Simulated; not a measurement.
## Si_Hf in HfO2 (P2_1/c), charge +1

One charge state (+1) of a substitutional impurity in HfO2 (P2_1/c), run in a cell of 96 host atoms with 1 Hf taken out and 1 Si put in.

Calculated with an electronic-structure code; plane-wave PAW DFT, r2SCAN; relaxation and single points of a defect supercell at fixed charge in a uniform background.

### 1. Set-up

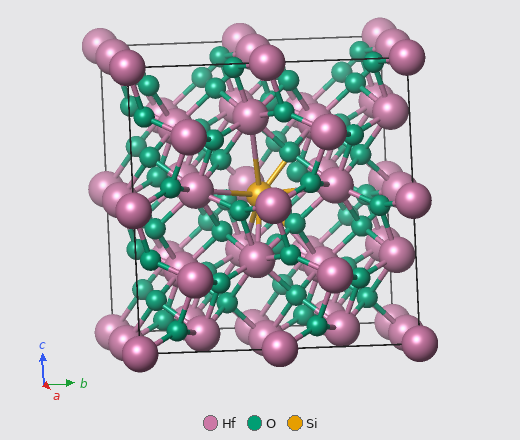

Start, viewed slightly off an axis; hafnium pink, oxygen teal, silicon orange. Bonds to atoms that aren't drawn are left out. Some periodic images of atoms are drawn too.

The cell holds 96 atoms: 31 Hf, 64 O and 1 Si. Cell: a = 10.229 Å, b = 10.363 Å, c = 10.593 Å, α = 90.0°, β = 99.5°, γ = 90.0°. It derives from HfO2 (space group P2_1/c). Nearest the centre at fractional (0.638, 0.521, 0.604): Si88 at 0.00 Å, O93 at 2.04 Å, O22 at 2.05 Å, O68 at 2.14 Å, O84 at 2.14 Å, O91 at 2.16 Å, O53 at 2.24 Å, O90 at 2.25 Å. The cell carries charge +1.

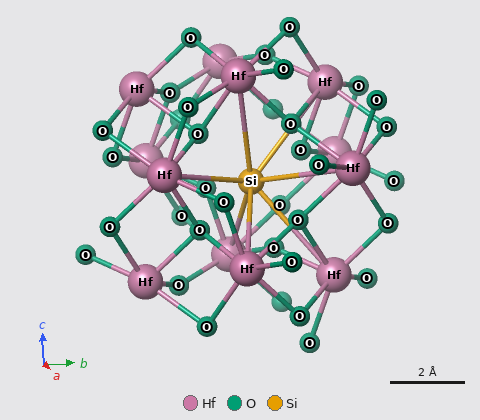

The atoms within 5 Å of the centre.

Screening for the image-charge correction: ε∞ = principal values (4.69, 5.07, 5.10), ε0 = principal values (14.94, 18.84, 20.97), from a response run on this crystal (DFPT, PBEsol) at that run's own cell.

The cell's shortest repeat is 10.2 Å.

The run is spin-polarised, with the moment locked to 1 μB.

### 2. Geometry, r2SCAN

Each atom starts 0.05 Å or so off its site in a random direction. Forces are taken at one point at (¼, ¼, ¼). The cell holds 1 electron fewer than the neutral one, with a uniform background that keeps it neutral on the whole. The electron count is odd, so at least one spin is unpaired; this run locks the moment at 1 μB.

The input, qp1_M1.relax/input.yaml:

```yaml
crystal:
  lattice:
    - [5.1147261, 0.0, 0.00439019]
    - [0.0, 5.18131446, 0.0]
    - [-0.87521973, 0.0, 5.22383692]
  atoms:
    - { symbol: Hf, position: [0.27617736, 0.45817268, 0.70826145] }
    - { symbol: Hf, position: [0.72382264, 0.95817268, 0.79173855] }
    - { symbol: Hf, position: [0.72382264, 0.54182732, 0.29173855] }
    - { symbol: Hf, position: [0.27617736, 0.04182732, 0.20826145] }
    - { symbol: O, position: [0.44799702, 0.74237159, 0.97842199] }
    - { symbol: O, position: [0.55200298, 0.24237159, 0.52157801] }
    - { symbol: O, position: [0.55200298, 0.25762841, 0.02157801] }
    - { symbol: O, position: [0.44799702, 0.75762841, 0.47842199] }
    - { symbol: O, position: [0.06994267, 0.3334755, 0.34426316] }
    - { symbol: O, position: [0.93005733, 0.8334755, 0.15573684] }
    - { symbol: O, position: [0.93005733, 0.6665245, 0.65573684] }
    - { symbol: O, position: [0.06994267, 0.1665245, 0.84426316] }
  supercell: [2, 2, 2]
  defects: [{ substitution: { at: 87, symbol: Si } }]
total_charge: 1
basis:
  ecutwfc: 500
  xc_grid: 2
hamiltonian:
  xc: r2scan
  pseudopotentials: { kind: paw, paw: { folder: soft_1 } }
kpoints:
  mp_grid: { grid: [1, 1, 1], shift: [0.25, 0.25, 0.25] }
magnetization:
  spin_polarized: true
  initial_magnetization: 1
  spin_locking: { lock_magnetization: hard }
scf:
  occupations: { method: fixed }
  max_iter: 80
output:
  forces: true
  charged_corrections:
    epsilon: [[5.04, 0.0, 0.14], [0.0, 5.07, 0.0], [0.14, 0.0, 4.75]]
    static_epsilon: [[20.65, 0.0, 1.35], [0.0, 18.84, 0.0], [1.35, 0.0, 15.26]]
relax:
  f_tol: 0.02
  max_steps: 80
  random_displacement: { amplitude: 0.05, seed: 3339 }
checkpoint:
  write: "../qp1_M1.relax.run"
  compress: false
  write_wavefunctions: true
  write_every: 100000
```

The run is started by

```bash
$ dft run input.yaml --threads 5 --pin off --max-ram 37683MiB --backend cuda --events-out ev --progress --plain --runs-dir out
```

Numbers of over 12 decimals in the logs are rounded to 6 here.

Output:

```text
[... repeated set-up lines and file paths are left out, and long positions are rounded to six places ...]
Warning: This run holds its total moment fixed (magnetization.spin_locking.lock_magnetization: hard) and mixes its density by anderson or broyden (scf.mixing.algorithm, typed or taken by auto). [...]
Engine: dft, x86_64-unknown-linux-gnu
Pseudopotentials: kind: paw
Pseudopotential: Hf, paw, valence charge 26, recommended cutoff 500 eV (meta_gga), soft_1/Hf.paw
Pseudopotential: O, paw, valence charge 6, recommended cutoff 500 eV (meta_gga), soft_1/O.paw
Pseudopotential: Si, paw, valence charge 4, recommended cutoff 500 eV (meta_gga), soft_1/Si.paw
Functional definition: r2SCAN
  parameter k0 = 0.174
  parameter k1 = 0.065
  parameter a1 = 4.9479
  exchange = r2scan_x(k0 = k0, k1 = k1, a1 = a1)
  correlation = r2scan_c
device memory: the entry about to start is reckoned to put 11.3 GiB on a device that reports 71.3 GiB free
GPU FFT provider: cuFFT
GPU libraries: cuBLAS 13.8.2, cuFFT 12.4.0, cuSOLVER 12.3.4
Crystal: 96 atoms, lattice volume = 1107.655 Å³
Basis set: ecut = 500 eV, 28081 PW (Γ), exchange–correlation on 150×160×160 points (8 copies of the dense FFT grid, shifted against one another)
Bands: 717, of which v1, the nominal top of the filled ones, is band 597 counted from 1 (596 counted from 0)
Symmetry: 1 space group operations
k-points: 1
Non-local potential: Hf, projectors of the file, l = 0: 3, l = 1: 2, l = 2: 2, l = 3: 3
Non-local potential: O, projectors of the file, l = 0: 2, l = 1: 2, l = 2: 1
Non-local potential: Si, projectors of the file, l = 0: 2, l = 1: 2, l = 2: 1
PAW form: soft (Blöchl's): semilocal exchange-correlation on the pseudo side does not see the compensation charge
PAW frozen core: Hf, regenerated for the run's functional (the file was generated under x = pbe(κ = 0.804, μ = 0.219515), c = pbe(β = 0.066725))
PAW frozen core: O, regenerated for the run's functional (the file was generated under x = pbe(κ = 0.804, μ = 0.219515), c = pbe(β = 0.066725))
PAW frozen core: Si, regenerated for the run's functional (the file was generated under x = pbe(κ = 0.804, μ = 0.219515), c = pbe(β = 0.066725))
PAW one-centre angular grid: Hf, 974 points (default); XC on 224 Gauss nodes
PAW one-centre angular grid: O, 302 points (default); XC on 160 Gauss nodes
PAW one-centre angular grid: Si, 302 points (default); XC on 160 Gauss nodes
Initial density: superposition of atomic densities (chi_scale 0.1, normalization cell, long waves kept (reshape's long-wave potential 0.44 eV rms))
Starting moments: Σ|m| = 1 μB on 96 of 96 sites
Initial wavefunctions: pseudopotential atomic-orbital guess
GPU buffer pool allocated for 480000 grid points (all kernels)
GPU transforms: local potential: pruned to the plane-wave sphere, on 75×75×80; band sums: pruned to the plane-wave sphere, on 75×80×80
Functional: x = r2scan, c = r2scan; τ floored in thin density (d = 2e-4 eV/Å³)
SCF iter   1: F=—  HF=-525000.817460 eV  |F-HF|=—  |Δ(HF+E_count)|=         —  Δρ=5.06e-2 (↑4.78e-2 ↓5.06e-2)  dr2=1.22e2  dr2_τ=1.38e0  dr2_m=2.38e-1  M=1.000 μB ∫|m|=1.102 μB  β_m=1.20  ethr=3.10e-3  ⟨swp⟩=4.0  Hψ=3880  notcnv=0  defer=230
preconditioner: auto → Resta (q_TF=auto, 2.762 Å⁻¹)  ε∞=4.5  [insulator: Δε(μ)=0.221 eV  Ē_g=20.060 eV  n_scr=410 (ndim 8)  ℏωp=37.5 eV  f_vac=0.008  ε∞_Penn≈4.5]
spin=Collinear: Resta preconditioning applied to the charge; magnetization (m = ρ↑ − ρ↓) channel mixes plain (no charge-response kernel on spin).
SCF iter   2: F=—  HF=-524984.936383 eV  |F-HF|=—  |Δ(HF+E_count)|=    1.59e1  Δρ=3.27e-2 (↑3.27e-2 ↓3.26e-2)  dr2=5.12e1  dr2_τ=4.69e-1  dr2_m=9.68e-3  M=1.000 μB ∫|m|=1.179 μB  β_m=1.20  ethr=3.10e-3  ⟨swp⟩=2.0  Hψ=2418  notcnv=0  defer=232  κ⁻¹=1.0e0(r=1)
SCF iter   3: F=—  HF=-524978.381977 eV  |F-HF|=—  |Δ(HF+E_count)|=    6.55e0  Δρ=1.91e-2 (↑1.52e-2 ↓1.91e-2)  dr2=1.20e1  dr2_τ=2.03e-1  dr2_m=3.06e-1  M=1.000 μB ∫|m|=1.562 μB  β_m=1.20  ethr=3.10e-3  ⟨swp⟩=3.0  Hψ=2636  notcnv=0  defer=236  κ⁻¹=9.7e-2(r=2)
SCF iter   4: F=—  HF=-524977.149115 eV  |F-HF|=—  |Δ(HF+E_count)|=    1.23e0  Δρ=9.42e-3 (↑9.42e-3 ↓8.74e-3)  dr2=3.63e0  dr2_τ=4.58e-2  dr2_m=3.98e-2  M=1.000 μB ∫|m|=1.425 μB  β_m=1.20  ethr=1.01e-3  ⟨swp⟩=3.0  Hψ=2505  notcnv=0  defer=235  κ⁻¹=6.8e-2(r=3)
SCF iter   5: F=—  HF=-524977.151320 eV  |F-HF|=—  |Δ(HF+E_count)|=   2.21e-3  Δρ=8.88e-3 (↑4.67e-3 ↓8.88e-3)  dr2=2.05e0  dr2_τ=2.92e-2  dr2_m=1.35e-1  M=1.000 μB ∫|m|=1.444 μB  β_m=1.20  ethr=3.04e-4  ⟨swp⟩=3.0  Hψ=2403  notcnv=0  defer=237  κ⁻¹=1.7e-2(r=4)
SCF iter   6: F=—  HF=-524977.175574 eV  |F-HF|=—  |Δ(HF+E_count)|=   2.43e-2  Δρ=4.55e-3 (↑4.14e-3 ↓4.55e-3)  dr2=7.12e-1  dr2_τ=1.04e-2  dr2_m=2.26e-2  M=1.000 μB ∫|m|=1.326 μB  β_m=1.20  ethr=1.72e-4  ⟨swp⟩=2.0  Hψ=1596  notcnv=0  defer=237  κ⁻¹=6.2e-3(r=5)
SCF iter   7: F=—  HF=-524977.342410 eV  |F-HF|=—  |Δ(HF+E_count)|=   1.67e-1  Δρ=3.24e-3 (↑2.51e-3 ↓3.24e-3)  dr2=3.75e-1  dr2_τ=4.70e-3  dr2_m=9.40e-3  M=1.000 μB ∫|m|=1.316 μB  β_m=1.20  ethr=5.97e-5  ⟨swp⟩=2.5  Hψ=1849  notcnv=0  defer=237  κ⁻¹=1.7e-3(r=6)
SCF iter   8: F=—  HF=-524977.385561 eV  |F-HF|=—  |Δ(HF+E_count)|=   4.32e-2  Δρ=1.57e-3 (↑1.11e-3 ↓1.57e-3)  dr2=6.95e-2  dr2_τ=8.68e-4  dr2_m=4.09e-3  M=1.000 μB ∫|m|=1.296 μB  β_m=1.20  ethr=3.15e-5  ⟨swp⟩=3.0  Hψ=1592  notcnv=0  defer=237  κ⁻¹=4.0e-4(r=7)
SCF iter   9: F=—  HF=-524977.385899 eV  |F-HF|=—  |Δ(HF+E_count)|=   3.39e-4  Δρ=2.15e-3 (↑5.49e-4 ↓2.15e-3)  dr2=1.27e-1  dr2_τ=1.27e-3  dr2_m=1.14e-2  M=1.000 μB ∫|m|=1.311 μB  β_m=1.20  ethr=5.82e-6  ⟨swp⟩=3.0  Hψ=1838  notcnv=0  defer=237  κ⁻¹=1.4e-4(r=8)
SCF iter  10: F=—  HF=-524977.391884 eV  |F-HF|=—  |Δ(HF+E_count)|=   5.98e-3  Δρ=7.87e-4 (↑3.77e-4 ↓7.87e-4)  dr2=1.58e-2  dr2_τ=2.13e-4  dr2_m=1.32e-3  M=1.000 μB ∫|m|=1.297 μB  β_m=1.20  ethr=5.82e-6  ⟨swp⟩=2.5  Hψ=1620  notcnv=0  defer=237  κ⁻¹=1.9e-4(r=8)
SCF iter  11: F=—  HF=-524977.368375 eV  |F-HF|=—  |Δ(HF+E_count)|=   2.35e-2  Δρ=2.44e-4 (↑2.27e-4 ↓2.44e-4)  dr2=1.51e-3  dr2_τ=4.30e-5  dr2_m=4.56e-5  M=1.000 μB ∫|m|=1.294 μB  β_m=1.20  ethr=1.32e-6  ⟨swp⟩=2.0  Hψ=2004  notcnv=0  defer=237  κ⁻¹=1.2e-4(r=8)
SCF iter  12: F=—  HF=-524977.376780 eV  |F-HF|=—  |Δ(HF+E_count)|=   8.40e-3  Δρ=2.30e-4 (↑1.63e-4 ↓2.30e-4)  dr2=1.51e-3  dr2_τ=2.22e-5  dr2_m=7.69e-5  M=1.000 μB ∫|m|=1.293 μB  β_m=1.20  ethr=1.27e-7  ⟨swp⟩=2.0  Hψ=2401  notcnv=0  defer=236  κ⁻¹=3.5e-5(r=8)
[...]
SCF iter   4: F=—  HF=-524982.057928 eV  |F-HF|=—  |Δ(HF+E_count)|=   6.86e-3  Δρ=4.17e-5 (↑3.81e-5 ↓4.17e-5)  dr2=3.59e-5  dr2_τ=7.39e-7  dr2_m=3.29e-7  M=1.000 μB ∫|m|=1.191 μB  β_m=1.20  ethr=7.48e-9  ⟨swp⟩=2.0  Hψ=2147  notcnv=0  defer=228  κ⁻¹=5.3e-3(r=3)
SCF iter   5: F=—  HF=-524982.057931 eV  |F-HF|=—  |Δ(HF+E_count)|=   3.73e-6  Δρ=2.49e-5 (↑1.91e-5 ↓2.49e-5)  dr2=1.12e-5  dr2_τ=3.43e-7  dr2_m=1.06e-6  M=1.000 μB ∫|m|=1.191 μB  β_m=1.20  ethr=3.01e-9  ⟨swp⟩=2.0  Hψ=2151  notcnv=0  defer=228  κ⁻¹=1.7e-3(r=4)
SCF iter   6: F=—  HF=-524982.057934 eV  |F-HF|=—  |Δ(HF+E_count)|=   2.37e-6  Δρ=1.10e-5 (↑1.06e-5 ↓1.10e-5)  dr2=3.36e-6  dr2_τ=4.92e-8  dr2_m=3.67e-8  M=1.000 μB ∫|m|=1.191 μB  β_m=1.20  ethr=9.39e-10  ⟨swp⟩=2.0  Hψ=2337  notcnv=0  defer=228  κ⁻¹=4.2e-4(r=5)
SCF iter   7: F=—  HF=-524982.057934 eV  |F-HF|=—  |Δ(HF+E_count)|=   4.76e-7  Δρ=6.69e-6 (↑6.04e-6 ↓6.69e-6)  dr2=1.16e-6  dr2_τ=1.85e-8  dr2_m=2.93e-8  M=1.000 μB ∫|m|=1.191 μB  β_m=1.20  ethr=2.82e-10  ⟨swp⟩=2.0  Hψ=2119  notcnv=0  defer=228  κ⁻¹=2.3e-4(r=6)
SCF iter   8: F=—  HF=-524982.057934 eV  |F-HF|=—  |Δ(HF+E_count)|=   1.38e-7  Δρ=2.56e-6 (↑2.10e-6 ↓2.56e-6)  dr2=9.92e-8  dr2_τ=2.61e-9  dr2_m=4.50e-9  M=1.000 μB ∫|m|=1.191 μB  β_m=1.20  ethr=8.38e-12  ⟨swp⟩=3.0  Hψ=5037  notcnv=0  κ⁻¹=1.8e-5(r=7)
SCF iter   9: F=-524982.057934 eV  HF=-524982.057934 eV  |F-HF|=3.81e-8  |Δ(HF+E_count)|=   4.82e-8  Δρ=1.58e-6 (↑1.54e-6 ↓1.58e-6)  dr2=4.03e-8  dr2_τ=7.98e-10  dr2_m=3.74e-10  M=1.000 μB ∫|m|=1.191 μB  ethr=8.32e-12  ⟨swp⟩=3.0  Hψ=3828  notcnv=0
SCF 15 converged in 9 iterations: F = -524982.057934 eV  dr2 = 4.03e-8
relax step  15: F+E_penalty+E_count = -524982.05793443 eV  Δ(F+E_penalty+E_count) = -4.223e-4 eV  max|allowed force component| = 1.765e-2 eV/Å  Δτ_max = 0.0036 Å  (9 SCF iters, accepted)
NSCF: frozen V_eff on 1 k-points
the band table was solved once a step of the walk had ended and its energy, with any forces and stress, was formed, with the checks that follow a solve (6054 applications of the Hamiltonian). They found nothing against the state; [...]
iter 1 solved again at ethr=3.38e-12 eV; its pass at ethr=3.10e-3 eV (dr2=4.04e-8 eV) is discarded
SCF iter   1: F=—  HF=-524982.057934 eV  |F-HF|=—  |Δ(HF+E_count)|=         —  Δρ=1.58e-6 (↑1.54e-6 ↓1.58e-6)  dr2=4.03e-8  dr2_τ=7.97e-10  dr2_m=3.76e-10  M=1.000 μB ∫|m|=1.191 μB  β_m=1.20  ethr=3.38e-12  ⟨swp⟩=2.0  Hψ=5173  notcnv=0
SCF iter   2: F=-524982.057934 eV  HF=-524982.057934 eV  |F-HF|=2.20e-8  |Δ(HF+E_count)|=   1.97e-8  Δρ=1.23e-6 (↑1.21e-6 ↓1.23e-6)  dr2=2.69e-8  dr2_τ=4.88e-10  dr2_m=4.33e-11  M=1.000 μB ∫|m|=1.191 μB  ethr=3.38e-12  ⟨swp⟩=3.0  Hψ=2689  notcnv=0
SCF 16 converged in 2 iterations: F = -524982.057934 eV  dr2 = 2.69e-8
NSCF: frozen V_eff on 1 k-points
the band table was solved once a step of the walk had ended and its energy, with any forces and stress, was formed, with the checks that follow a solve (4405 applications of the Hamiltonian). They found nothing against the state; [...]
SCF converged after 2 iterations
Stability not checked: this state was not tested for a lower state beside it, because the mixer in use, unlike msr1, does not test its closes by its own steps (another_mixer; see scf.mixing.algorithm and scf.lower_state_search)
Magnetization: 1.0000 μB (597.0000 up, 596.0000 down)
Absolute magnetization: 1.1938 μB (∫|ρ↑−ρ↓|, with the PAW one-centre terms)
Spin contamination: 0.0078 ħ² per cell (⟨S²⟩ above its minimum at these occupations)
Per-site moments (μB) at R_I (Å): [(-1.0783751421645384e-5, 0.839068), (0.000106206, 0.838381), (-5.519714692815277e-6, 0.840648), [... 93 left out ...]
Free energy (F): -524982.057934 eV
Harris-Foulkes:  -524982.057934 eV  (|F-HF|=2.20e-8)
Internal energy: -524982.057934 eV  (E = F + TS)
E sigma→0 (E₀):  -524982.057934 eV
Fermi energy:    12.245386 (↑ 12.236509, ↓ 12.245386) eV
--- Per-component energies (eV) ---
  E_band       = -2427.982385
  E_kinetic    = 23473.703473
  E_local      = -233347.752045  (includes V_loc(G=0)·N_el)
  E_nonlocal   = 5225.074310
  E_hartree    = 110830.868311
  E_xc         = -12419.015764
  E_vxc        = -15299.293253  (∫ρ·V_xc dr)
  E_paw        = -250491.051742  (= ΣΔE_a)
  E_vpaw       = -4990.142049  (= ΣTr[D̂ρ^β])
  E_aug_tail   = 0.019802  (compensation charges beyond the density's cutoff)
  E_vtau       = 848.669551  (kinetic-family band-sum trace: ∫τ·v_τ [+ j·A + Jᵃ·Aᵃ] dr)
  E_ewald      = -168261.751792
  E_core_change = 7.847513  (= ΣΔE_core)
  E_smearing   = -0.000000  (= −TS)
  E_closure    = 0.000000  (closes the sum)
  E_deformation_potential = 21.901323  (in the stress; not in F)
  Σ components = -524982.057934   (vs F -524982.057934, Δ=0.00e0)
--- Forces (eV/Å), atoms counted from 1 ---
  atom   1  Hf     0.00035912    -0.00934563    -0.00102431
  atom   2  Hf     0.00845916    -0.00017453     0.00264225
  [... 19 atoms left out ...]
  atom  22  O     -0.00459746    -0.00140557    -0.00469191
  [... 30 atoms left out ...]
  atom  53  O      0.00457156    -0.00189206    -0.00321569
  [... 14 atoms left out ...]
  atom  68  O     -0.00114679    -0.00178571    -0.00976992
  [... 15 atoms left out ...]
  atom  84  O      0.00168647    -0.00280784    -0.00258447
  atom  85  Hf     0.00378788     0.01039501     0.00503735
  [... 2 atoms left out ...]
  atom  88  Si    -0.00290918     0.01323009     0.00991979
  [... 1 atom left out ...]
  atom  90  O      0.00220010    -0.00336084    -0.00401347
  atom  91  O     -0.00401575    -0.00567555    -0.00414495
  [... 1 atom left out ...]
  atom  93  O      0.00066294    -0.00046379    -0.00286234
  [... 3 atoms left out ...]
  max |Σ_I F_I| component: 1.63e-3 eV/Å
--- Charged-cell corrections in eV (Makov–Payne, q = +1.000 e, ε = [[20.650, 0.000, 1.350], [0.000, 18.840, 0.000], [1.350, 0.000, 15.260]]) ---
  F (periodic)     = -524982.057934  (uncorrected; the corrections below are reported, never added to it)
  E_corr1          = +0.108513  (monopole, q²α_M/2ε̄L, of the cell on which ε is isotropic)
  F Makov-Payne    = -524981.949421  (F + E_corr1; no measured alignment; for a localised charge, not one spread in a band: unchecked)
  no potential alignment in this run, which stands beside a crystal: run the host's input off dft write-host-input, and read the two finished runs by dft place-levels (neither reads a slab, a wire or a sheet, whose cell leaves a vacuum)
--- Band table (eV) ---
  k-point 0 ↑: bands = ["-49.8350", "-49.7657", "-49.7400", "-49.7280", [... 709 left out ...] "21.5319", "21.5829", "21.6213", "21.7042"]
  k-point 0 ↓: bands = ["-49.8352", "-49.7658", "-49.7401", "-49.7281", [... 709 left out ...] "21.5381", "21.5909", "21.6299", "21.7085"]
--- Relaxed structure (15 steps of the walk, 15 accepted, 0 SCFs on fresh bases) ---
  F+E_penalty+E_count = -524982.05793443 eV   max|allowed force component| = 1.765e-2 eV/Å
  atoms:
    - { symbol: Hf, position: [0.138447, 0.228006, 0.353502] }
    - { symbol: Hf, position: [0.361487, 0.476243, 0.393794] }
    [... 19 atoms left out ...]
    - { symbol: O, position: [0.478914, 0.422411, 0.578765] }
    [... 30 atoms left out ...]
    - { symbol: O, position: [0.728232, 0.361643, 0.481487] }
    [... 14 atoms left out ...]
    - { symbol: O, position: [0.716203, 0.440722, 0.709399] }
    [... 15 atoms left out ...]
    - { symbol: O, position: [0.535959, 0.579493, 0.434774] }
    - { symbol: Hf, position: [0.637129, 0.727402, 0.858986] }
    [... 2 atoms left out ...]
    - { symbol: Si, position: [0.611679, 0.531485, 0.589617] }
    [... 1 atom left out ...]
    - { symbol: O, position: [0.799422, 0.640774, 0.784954] }
    - { symbol: O, position: [0.754278, 0.616523, 0.533703] }
    [... 1 atom left out ...]
    - { symbol: O, position: [0.550916, 0.654161, 0.671260] }
    [... 3 atoms left out ...]
```

The job ended after 62 s (1 × NVIDIA H100 80GB HBM3 with 5 threads of AMD EPYC 7R13 (Zen 3), shared host; peak memory 4.2 GiB).

Step by step:

```
step  energy less that of the first step (eV)  largest force component (eV/Å)
   1                                   0.0000                          2.1089
   2                                  -2.4634                          1.8363
   3                                  -3.7591                          1.1398
   4                                  -4.3239                          0.7915
   5                                  -4.5229                          0.3893
   6                                  -4.5593                          0.4604
   7                                  -4.6076                          0.2094
   8                                  -4.6404                          0.1925
   9                                  -4.6586                          0.1731
  10                                  -4.6697                          0.1023
  11                                  -4.6742                          0.0921
  12                                  -4.6775                          0.0506
  13                                  -4.6794                          0.0451
  14                                  -4.6802                          0.0208
  15                                  -4.6806                          0.0176
```

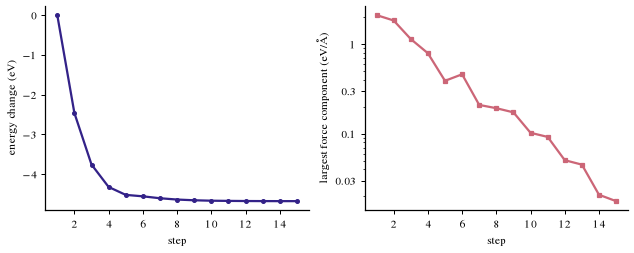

Energy and largest force along the relaxation.

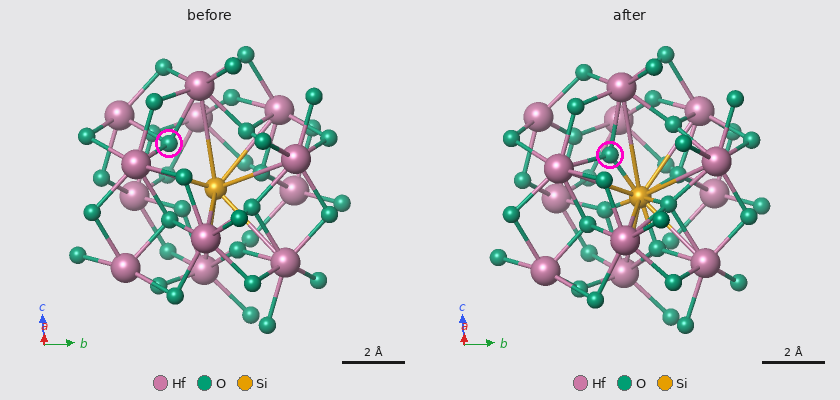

Before and after: the atoms that start within 5 Å of the centre. O68, which moves most, is ringed if it is among them.

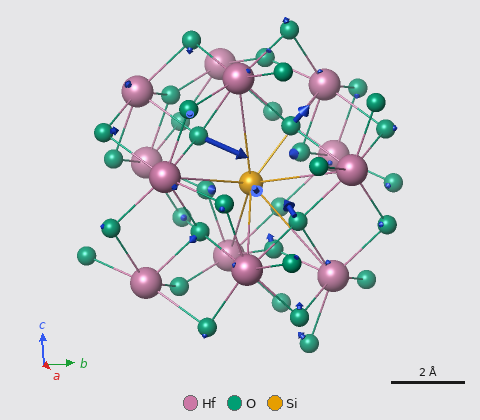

Displacements in the relaxation from the typed sites near the centre, exaggerated, the mean shift taken out; the longest in the cell stands for 0.72 Å.

The atoms that moved most (Å, from the sites as typed, ahead of the random displacement, the mean shift of all atoms taken out):

```
atom      dx      dy      dz  length
 O68  -0.026   0.644  -0.314   0.717
 O90   0.199   0.206   0.250   0.380
 O91  -0.261  -0.125   0.237   0.374
Si88  -0.243   0.112  -0.154   0.309
 O93   0.166  -0.127  -0.011   0.210
 O22   0.142   0.062   0.007   0.155
 O53   0.058  -0.096  -0.083   0.140
 O66  -0.040   0.130   0.012   0.136
```

The largest force component ends at 0.0176 eV/Å, within the tolerance of 0.02 eV/Å. The energy fell by 4.68 eV, counted from the randomly displaced start.

Neighbours of Si88 at the end:

```
atom  distance (Å)
 O93         1.711
 O22         1.756
 O84         1.766
 O68         1.787
 O91         1.881
 O53         2.506
 O90         2.819
 Hf2         3.072
```

(Part 1 of 2 ends here.)

[Logs are printed without paths, hosts, clocks, repeated set-up lines and the standing remarks that a program may print on its own settings, such as how far it seeks lower states.]

[Hosts, paths, dates, database ids (printed as entryN), source tags and the programs' standing remarks are cut or masked in the printed files.]

[A defect's name tells the site on which it was built; relaxed atoms can leave that site.]

[For some hosts the program warned that the k-mesh of the response run may be too coarse for force constants and the static dielectric constant; such warnings are not shown here.]
